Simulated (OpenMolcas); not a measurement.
# Ce³⁺ among point charges: CASSCF levels and susceptibility

Aim: the splitting of the states of Ce³⁺ in the field of 7 point charges, its lowest levels with spin-orbit coupling and its magnetic susceptibility.

Program: OpenMolcas 26.06. Level of theory: state-averaged CASSCF, spin-orbit coupling by RASSI with atomic mean-field integrals. These are calculated values, not measurements, unless marked.

### Step 1. What is computed

- Species: Ce³⁺ (cerium, Z = 58, 55 electrons)
- Basis: ANO-RCC-VDZP [7s6p4d2f1g], 68 functions
- Scalar Hamiltonian: DKH2, point nucleus
- Inactive shells: 1s 2s 2p 3s 3p 3d 4s 4p 4d 5s 5p
- Active space: 1 electron in 7 orbitals (4f)
- Some configurations of this space: 4f
- Orbitals: optimised for the highest spin of each parity, averaged over all roots

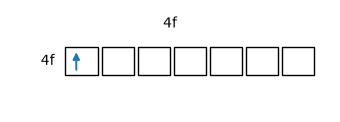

Outer shells as boxes.

The ion sits among 7 point charges of -1 e arranged as a pentagonal bipyramid (D5h), 2.65 Å from the ion, with the axial distance 2.332 Å.

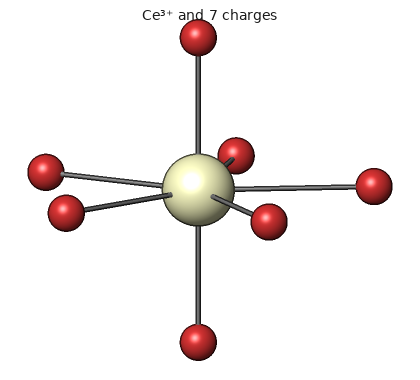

The ion and the point charges (red).

The work runs as a chain of OpenMolcas steps in one folder; each step below is one input file. Labels, J, g values, rates, χT and fits are worked out afterwards by a script from the matrices that RASSI stores.

### Step 2. Basis and integrals

a.inp reads:

```
&GATEWAY
Coord
1

Ce 0.0 0.0 0.0
Basis=ANO-RCC-VDZP
Group=NoSym
NoMove
AngMom=0.0 0.0 0.0
AMFI
XField
7 Angstrom 0
2.650000 0.000000 0.000000 -1.000000
0.818895 2.520300 0.000000 -1.000000
-2.143895 1.557631 0.000000 -1.000000
-2.143895 -1.557631 0.000000 -1.000000
0.818895 -2.520300 0.000000 -1.000000
0.000000 0.000000 2.332000 -1.000000
0.000000 0.000000 -2.332000 -1.000000
&SEWARD
```

On the command line:

```sh
$ OMP_NUM_THREADS=1 MOLCAS_MEM=2252 MOLCAS_PROJECT=a pymolcas a.inp > a.log
```

The log of the run:

```text
Basis set label: CE.ANO-RCC...7S6P4D2F1G.

      Electronic valence basis set:
      ------------------
      Associated Effective Charge  58.000000 au
      Associated Actual Charge     58.000000 au
      Nuclear Model: Point charge

      Shell  nPrim  nBasis  Cartesian Spherical Contaminant
         s      25       7        X
         p      22       6        X
         d      15       4                 X
         f      11       2                 X
         g       4       1                 X
                  Relativistic Douglas-Kroll-Hess integrals:
                    - DKH order of Hamiltonian: 2
                    - DKH order of Properties : 0
                  Atomic mean-field integrals
```

### Step 3. Reference wave functions, doublets, 7 roots

a.inp reads:

```
&RASSCF
FileOrb=start.orb
Symmetry=1
Spin=2
nActEl=1 0 0
Inactive=27
Ras2=7
CIRoot=7 7 1
SDav=7
CIMx=300
Iter=120 100
PrWF=0.3
OrbListing=Nothing
MaxOrb=0
>>> COPY $Project.JobIph JOB001
```

On the command line:

```sh
$ OMP_NUM_THREADS=1 MOLCAS_MEM=2252 MOLCAS_PROJECT=a pymolcas a.inp > a.log
```

start.orb holds the contracted functions of the basis, ordered by shell, or the orbitals of the step before.

The log of the run, shortened:

```text
[...]
      Number of active orbitals                  7
[...]
      Spin quantum number                      0.5
[...]
      Active orbitals                            7
[...]
      Number of CSFs                             7
      Number of root(s) required                 7
[...]
      Convergence after 11 iterations
[...]
      Natural orbitals and occupation numbers for root  1
      sym 1:   0.000000  -0.000000   0.000000  -0.000000  -0.000000   1.000000  -0.000000
      Natural orbitals and occupation numbers for root  2
      sym 1:   0.000000   1.000000  -0.000000   0.000000   0.000000   0.000000   0.000000
      Natural orbitals and occupation numbers for root  3
      sym 1:  -0.000000   0.000000   0.000000  -0.000000   0.000000   1.000000   0.000000
::    RASSCF root number  1 Total energy:  -8856.40808085
::    RASSCF root number  2 Total energy:  -8856.40808085
::    RASSCF root number  3 Total energy:  -8856.40687309
::    RASSCF root number  4 Total energy:  -8856.40687309
::    RASSCF root number  5 Total energy:  -8856.40605360
::    RASSCF root number  6 Total energy:  -8856.40605360
::    RASSCF root number  7 Total energy:  -8856.40442890
```

### Step 4. RASSI: spin-orbit coupling between the states

a.inp reads:

```
&RASSI
NrOfJobIphs=1 7
1 2 3 4 5 6 7
IphNames
JOB001
EJob
SpinOrbit
DIPRint=1.0
SOCoupling=1000.0
Subsets=2
Property=9
'ANGMOM' 1 'ANGMOM' 2 'ANGMOM' 3 'MLTPL  1' 1 'MLTPL  1' 2 'MLTPL  1' 3
'AMFI' 1 'AMFI' 2 'AMFI' 3
SOProperty=3
'ANGMOM' 1 'ANGMOM' 2 'ANGMOM' 3
```

The log of the run, shortened:

```text
SPIN-FREE ENERGIES:
  (Shifted by EMIN (a.u.) =      -8856.4080808479)
 SF State       Relative EMIN(au)   Rel lowest level(eV)    D:o, cm**(-1)      L_eff
     1             0.0000000000        0.0000000000              0.0000         3.0
     2             0.0000000000        0.0000000000              0.0000         3.0
     3             0.0012077551        0.0328646899            265.0716         3.0
     4             0.0012077551        0.0328646899            265.0716         3.0
     5             0.0020272521        0.0551643394            444.9304         3.0
     6             0.0020272521        0.0551643394            444.9304         3.0
     7             0.0036519522        0.0993746827            801.5109         3.0
     Dipole printing threshold changed to   1.00000000E+00
[...]
Eigenvalues of complex Hamiltonian:
   -----------------------------------
  (Shifted by EMIN (a.u.) =      -8856.4080808479)
 SO State       Relative EMIN(au)   Rel lowest level(eV)    D:o, cm**(-1)     J-value
     1            -0.0057873320        0.0000000000              0.0000         2.1
     2            -0.0057873320        0.0000000000              0.0000         2.1
     3            -0.0052989041        0.0132907990            107.1975         1.2
     4            -0.0052989041        0.0132907990            107.1975         1.2
     5            -0.0036670935        0.0576946283            465.3386         2.5
     6            -0.0036670935        0.0576946283            465.3386         2.5
     7             0.0049087874        0.2910562370           2347.5269         2.6
     8             0.0049087874        0.2910562370           2347.5269         2.6
     9             0.0059489976        0.3193617987           2575.8266         1.4
    10             0.0059489976        0.3193617987           2575.8266         1.4
    11             0.0062526554        0.3276247480           2642.4718         3.2
[...]
```

These steps: 3.2 s of run time, 1 thread of Arm Neoverse V1, shared host.

States without spin-orbit coupling:

| state | degeneracy | E (cm-1) | free-ion L (%) |
| --- | --- | --- | --- |
| doublet | 2 | 0 | F (100) |
| doublet | 2 | 265 | F (100) |
| doublet | 2 | 445 | F (100) |
| doublet | 1 | 802 | F (100) |

With spin-orbit coupling:

```
E (cm-1)  Degeneracy  2S+1     J  abs mJ (%)               g
     0.0           2     2  2.51   3/2 (100)  0.00 0.00 2.44
   107.2           2     2  2.50   5/2 (100)  0.00 0.00 4.34
   465.3           2     2  2.51   1/2 (100)  0.72 2.60 2.60
    2348           2     2  3.50   5/2 (100)  0.00 0.00 5.66
    2576           2     2  3.50   7/2 (100)  0.00 0.00 8.00
    2642           2     2  3.49   3/2 (100)  0.00 0.00 3.56
    2974           2     2  3.50   1/2 (100)  1.28 4.61 4.61
```

Principal g values are given for doublets only; a zero marks a field direction without first-order Zeeman splitting.

Powder χT (cm³ K/mol): 0.19 at 2 K, 0.21 at 5 K, 0.23 at 10 K, 0.27 at 20 K, 0.39 at 50 K, 0.54 at 100 K, 0.62 at 150 K, 0.67 at 200 K, 0.71 at 250 K, 0.73 at 300 K.

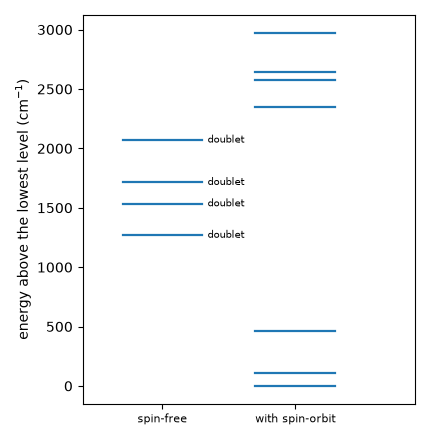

The states in the field without (left) and with (right) spin-orbit coupling.

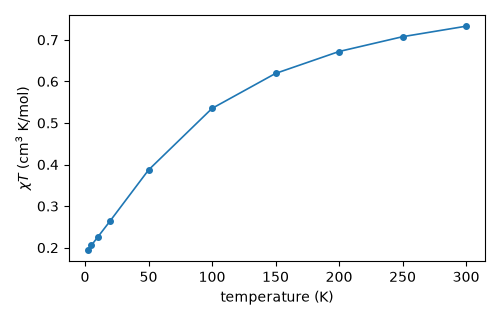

χT against temperature.

Stevens parameters of the J = 5/2 multiplet, 465 cm⁻¹ wide (cm⁻¹): B20 = -1.578e+01, B40 = 1.236e+00.

### Step 5. Outcome

```
                                            quantity                                value
                                              method                               CASSCF
                              spin-free ground state  doublet, 2-fold in its orbital part
first state of the same spin within the active space                  doublet at 265 cm⁻¹
                                        lowest level         2-fold, g = 0.00, 0.00, 2.44
                                          next level                           107.2 cm⁻¹
                                         χT at 300 K                       0.73 cm³ K/mol
                           effective moment at 300 K                              2.42 μB
```

In words: The spin-free ground state (doublet) comes to 100 % from free-ion F terms and keeps the highest spin of the shell. This is an electrostatic model: the charges have no orbitals.
